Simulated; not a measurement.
# Optical spectrum of MgH2O2 (model structure), level by level

Aim: to see which settings the spectrum of MgH2O2 (model structure) depends on, and what each costs. The cell was made here by substitution or stacking, whether or not such a phase is known.

Main program and level: unnamed code; DFT, PBE, plane-wave PAW, default files, scalar-relativistic, independent-particle optical response without local fields.

### Step 1. Set-up

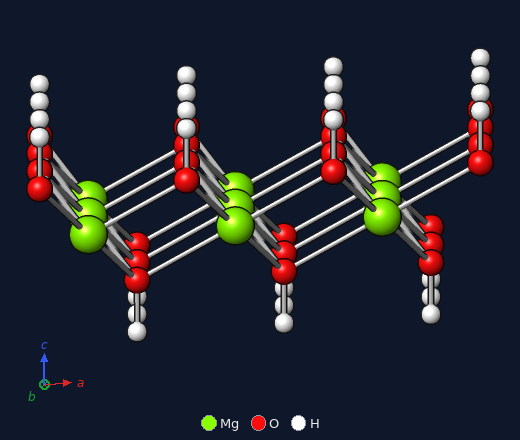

The cell as given, nearly edge on (magnesium green, oxygen red, hydrogen white). 3×3×1 cells are drawn. Some periodic images of atoms are drawn too.

The cell holds 5 atoms: 1 Mg, 2 O and 2 H. Its edges and angles: a = 3.306 Å, b = 3.306 Å, c = 32.147 Å, α = 90.0°, β = 90.0°, γ = 60.4°. All Ni replaced by Mg in a single layer of NiH2O2. Vacuum lies along c. The height across the vacuum is the one that the program set for its solve, not the one typed.

### Step 2. Relaxation

Spectra hang on bond lengths, so the cell is first brought to its minimum.

This step: DFT, PBE, plane-wave PAW, default files, scalar-relativistic, relaxation.

Contents of input.yaml:

```yaml
crystal:
  lattice:
    - [3.30638986, 0.0, 0.0]
    - [1.63339941, 2.87475569, 0.0]
    - [0.0, 0.0, 19.98172411]
  atoms:
    - { symbol: Mg, position: [0.33172704, 0.33172704, 0.5] }
    - { symbol: O, position: [0.66345408, 0.66345408, 0.44653011] }
    - { symbol: O, position: [0.0, 0.0, 0.55346989] }
    - { symbol: H, position: [0.66348674, 0.66348674, 0.39557213] }
    - { symbol: H, position: [0.99996735, 0.99996735, 0.60442787] }
  periodic: [true, true, false]
kpoints:
  mp_grid: { grid: [9, 9, 1] }
scf:
  occupations: { method: fermi_dirac, width: 0.05 }
hamiltonian:
  xc: pbe
  pseudopotentials: { kind: paw }
output:
  forces: true
  stress: true
relax:
  f_tol: 0.02
  max_steps: 50
  cell: {}
```

The run is started by

```bash
> dft run input.yaml --threads 4 --pin off --max-ram 8192MiB --backend cpu --events-out ev --progress --plain --runs-dir out
```

Numbers of over 12 decimals in the logs are rounded to 6 here.

What it wrote:

```text
[...]
cell:  # Å, volume = 282.5883 Å³
    - [3.185870, 0.010817, 0]
    - [1.583266, 2.764626, 0]
    - [0, 0, 32.146596]
  atoms:
    - { symbol: Mg, position: [0.331727, 0.331727, 0.310791] }
    - { symbol: O, position: [0.665061, 0.665061, 0.278619] }
    - { symbol: O, position: [-0.00160688, -0.00160688, 0.342963] }
    - { symbol: H, position: [0.665089, 0.665089, 0.248634] }
    - { symbol: H, position: [0.998365, 0.998365, 0.372948] }
[key lines of the parts left out:]
SCF converged after 5 iterations
Free energy (F): -3094.014629 eV
Fermi energy:    -2.849084 eV
P = ½ c Tr σ = -0.0263 N/m
```

Elapsed: 14 s, on 4 threads of Intel Xeon Platinum 8375C at 2.90GHz (Ice Lake), shared host; peak memory 0.66 GiB.

With the open boundary the program solves in a cell lengthened to 32.1 Å along the normal; volumes below are of that cell.

Relaxation path:

```csv
step,energy less that of the first step (eV),largest force component (eV/Å),volume (Å³)
1,0.0000,2.2549,305.56
2,-0.1917,0.6699,300.24
3,-0.2440,0.3381,288.44
4,-0.2526,0.0278,284.03
5,-0.2530,0.0111,283.73
6*,-0.2427,0.0143,283.73
7,-0.2438,0.0005,282.59
8*,-0.2431,0.0004,282.59
```

Relaxation steps marked * repeat the geometry before them on a plane-wave basis chosen anew for their cell, so energy and pressure can jump there.

Forces are held to the 4 operations that the run works with; a distortion that breaks them can't arise in this run.

```csv
cell as run,before,after,change
a (Å),3.306,3.186,-3.6 %
b (Å),3.306,3.186,-3.6 %
γ (°),60.40,60.01,-0.6 %
```

The atoms that moved most (Å, along periodic axes as changes of fractional coordinates times the final cell, across vacuum about the mean position):

```csv
atom,dx,dy,dz,length
H4,0.008,0.004,0.089,0.089
H5,-0.008,-0.004,-0.089,0.089
O2,0.008,0.004,0.034,0.035
O3,-0.008,-0.004,-0.034,0.035
```

Final coordinates:

```xyz
5
Lattice="3.1859 0.0108 0.0000 1.5833 2.7646 0.0000 0.0000 0.0000 32.1466" Properties=species:S:1:pos:R:3
Mg    1.5821    0.9207    9.9909
O     3.1718    1.8458    8.9566
O    -0.0077   -0.0045   11.0251
H     3.1719    1.8459    7.9927
H     4.7613    2.7709   11.9890
```

The relaxation ends with a largest force component of 3.5e-4 eV/Å.

### Step 3. Spectrum

With the density converged, the vertical transitions are summed over the zone.

This step: DFT, PBE, plane-wave PAW, default files, scalar-relativistic, independent-particle optical response without local fields.

Contents of input.yaml:

```yaml
crystal:
  lattice:
    - [3.1858704094, 0.0108168484, 0.0]
    - [1.5832659986, 2.7646258422, 0.0]
    - [0.0, 0.0, 19.0]
  atoms:
    - { symbol: Mg, position: [0.331727042, 0.331727042, 0.5] }
    - { symbol: O, position: [0.665060967, 0.665060967, 0.4455672985] }
    - { symbol: O, position: [-0.001606883, -0.001606883, 0.5544327015] }
    - { symbol: H, position: [0.665089059, 0.665089059, 0.3948351458] }
    - { symbol: H, position: [0.998365025, 0.998365025, 0.6051648542] }
kpoints:
  mp_grid: { grid: [10, 10, 1] }
scf:
  occupations: { method: fixed }
hamiltonian:
  xc: pbe
  pseudopotentials: { kind: paw }
output:
  optics:
    e_range: [0, 10]
    de: 0.05
    sigma: 0.1
    nscf_kmesh: { grid: [15, 15, 1] }
    bands: { spectra_wanted_up_to: 10 }
```

What it wrote:

```text
[...]
Crystal: 5 atoms, lattice volume = 167.022 Å³
Basis set: ecut = 420 eV, 3291 PW (Γ)
Bands: 17, of which v1, the nominal top of the filled ones, is band 12 counted from 1 (11 counted from 0)
[...]
k-points: 31 of 100
[...]
SCF 1 converged in 9 iterations: F = -3094.014642 eV  dr2 = 5.31e-13
[...]
SCF converged after 9 iterations
Free energy (F): -3094.014642 eV
[...]
Fermi energy:    -2.726717 eV
[...]
(head of the table of spectra)
# eps_inf(xx yy zz) = 1.418752 1.418764 1.444780
# eps_inf_bands = all
# eps_inf_summed_bands(xx yy zz) = 1.341157 1.341163 1.362486
# eps_inf_completed(xx yy zz) = 1.418752 1.418764 1.444780
# k_sum = mesh_cells
# eps2_relative_error = 0.0015
# eps_inf_relative_error = 0.0076
# f_sum_n_eff(xx yy zz) = 5.825677 5.825432 7.303322 of n_electrons = 24.000000
# f_sum_n_eff_momentum_only(xx yy zz) = 6.253514 6.253780 7.811832
# n_bands = 30
# n_bands_set_by = photon_energy
# valid_up_to_ev = 14.322362
# evaluated_top_ev = 92.100000
# all_electron_strengths = true
# band_completion = completed
# lanczos_steps = 10
# wanted_up_to_ev = 10.000000
# change_inside_cells = 0.0010 (estimated)
```

Elapsed: 20 s, on 4 threads; peak memory 0.91 GiB.

Numbers from this step:

* static polarisability along x: 0.6331 Å
* onset (0.5 % absorbance, or the direct gap if higher): 3.362 eV
* strongest absorbance peak: 8.614 eV
* peak absorbance: 2.881 %
* least direct gap on the mesh: 3.362 eV
* bands summed: 30
* spectra valid up to: 14.32 eV
* program's estimate of the k-sum error in Im epsilon: 0.15 %
* electrons in the f-sum: 5.826

The absorbance of the free sheet, E ∥ x or y has structure finer than the step of the table below, so its rows give means over 1 eV, whole bins alone (the curve runs from 0 to 10 eV). Peaks (eV: height): 3.5: 0.968, 6.5: 1.45, 8.6: 2.88.

Absorbance of the free sheet, E ∥ x or y against photon energy; means over each step:

```
photon energy (eV)  absorbance of the free sheet, E ∥ x or y (%)
                 2                                             0
                 3                                         0.144
                 4                                         0.734
                 5                                         0.695
                 6                                         0.742
                 7                                          1.28
                 8                                          1.25
                 9                                          2.73
```

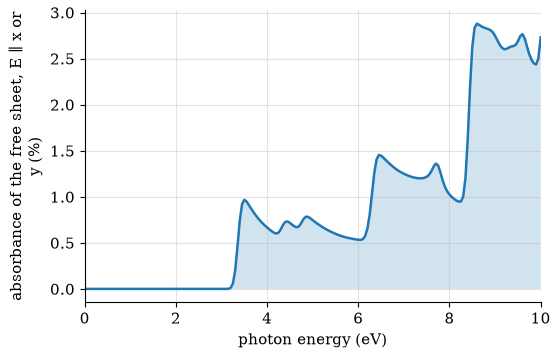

Absorbance of the free sheet, E ∥ x or y, plotted against photon energy.

### Step 4. Functional PBEsol

The cell stays as it is, so only the potential changes with the functional.

This step: DFT, PBEsol, plane-wave PAW, default files, scalar-relativistic, independent-particle optical response without local fields.

input.yaml: that of step 3 with these lines changed.

```diff
@@ -16,3 +16,3 @@
 hamiltonian:
-  xc: pbe
+  xc: pbesol
   pseudopotentials: { kind: paw }
```

What it wrote:

```text
[...]
Crystal: 5 atoms, lattice volume = 167.022 Å³
Basis set: ecut = 420 eV, 3291 PW (Γ)
Bands: 17, of which v1, the nominal top of the filled ones, is band 12 counted from 1 (11 counted from 0)
[...]
k-points: 31 of 100
[...]
SCF 1 converged in 8 iterations: F = -3068.616665 eV  dr2 = 5.61e-12
[...]
SCF converged after 8 iterations
Free energy (F): -3068.616665 eV
[...]
Fermi energy:    -2.730364 eV
[...]
(head of the table of spectra)
# eps_inf(xx yy zz) = 1.429919 1.429924 1.446245
# eps_inf_bands = all
# eps_inf_summed_bands(xx yy zz) = 1.353228 1.353234 1.364680
# eps_inf_completed(xx yy zz) = 1.429919 1.429924 1.446245
# k_sum = mesh_cells
# eps2_relative_error = 0.0014
# eps_inf_relative_error = 0.0075
# f_sum_n_eff(xx yy zz) = 5.938646 5.938443 7.383052 of n_electrons = 24.000000
# f_sum_n_eff_momentum_only(xx yy zz) = 6.376604 6.377376 7.890558
# n_bands = 30
# n_bands_set_by = photon_energy
# valid_up_to_ev = 14.285323
# evaluated_top_ev = 91.750000
# all_electron_strengths = true
# band_completion = completed
# lanczos_steps = 10
# wanted_up_to_ev = 10.000000
# change_inside_cells = 0.0010 (estimated)
```

The job ended after 16 s (4 threads; peak memory 0.91 GiB).

This step gave:

- static polarisability along x: 0.6500 Å
- onset (0.5 % absorbance, or the direct gap if higher): 3.414 eV
- least direct gap on the mesh: 3.414 eV
- spectra valid up to: 14.29 eV
- program's estimate of the k-sum error in Im epsilon: 0.14 %
- electrons in the f-sum: 5.939

The absorbance of the free sheet has structure finer than the step of the table below, so its rows give means over 1 eV, whole bins alone (the curve runs from 0 to 10 eV). Peaks (eV: height): base run 3.5: 0.968, 6.5: 1.45, 8.6: 2.88; functional PBEsol 3.5: 1.01, 6.5: 1.55.

The runs together. The absorbance of the free sheet by photon energy; means over each step:

```
photon energy (eV)  base run (%)  functional PBEsol (%)
                 2             0                      0
                 3         0.144                 0.0994
                 4         0.734                  0.781
                 5         0.695                  0.768
                 6         0.742                  0.831
                 7          1.28                   1.35
                 8          1.25                   1.44
                 9          2.73                   2.85
```

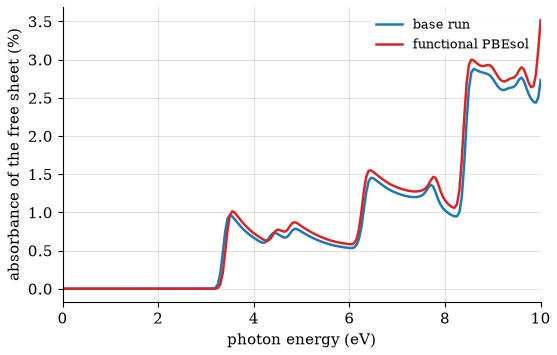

Absorbance of the free sheet against photon energy.

The static polarisability goes from 0.633 to 0.650 Å, the least direct gap goes from 3.36 to 3.41 eV and the onset goes from 3.36 to 3.41 eV, at about the same cost.

### Step 5. Outcome

| Property | Result |
| --- | --- |
| static polarisability along x | 0.633 Å |
| onset (0.5 % absorbance, or the direct gap if higher) | 3.36 eV |
| strongest absorbance peak | 8.61 eV |
| peak absorbance | 2.88 % |

What this shows: The static polarisability moves in “functional PBEsol” (+3 %). In the base run the highest peak of the absorbance is 2.9 % of normally incident light, at 8.61 eV (E ∥ x, up to 10 eV). Excitons and phonon-assisted transitions are missing, and so are local fields; PBE gaps are as a rule too small, which pulls the onset down and the polarisability up. In the base run ε includes the program's bounded estimate of what the bands above those summed add. In the base run the cell is 19.0 Å high, and the in-plane polarisability is (ε − 1) times that height over 4π; a run in another cell uses its own height.

[Logs are printed without paths, hosts, clocks, repeated set-up lines and the standing remarks that a program may print on its own settings, such as how far it seeks lower states.]

[Hosts, paths, dates, database ids (printed as entryN), source tags and the programs' standing remarks are cut or masked in the printed files.]
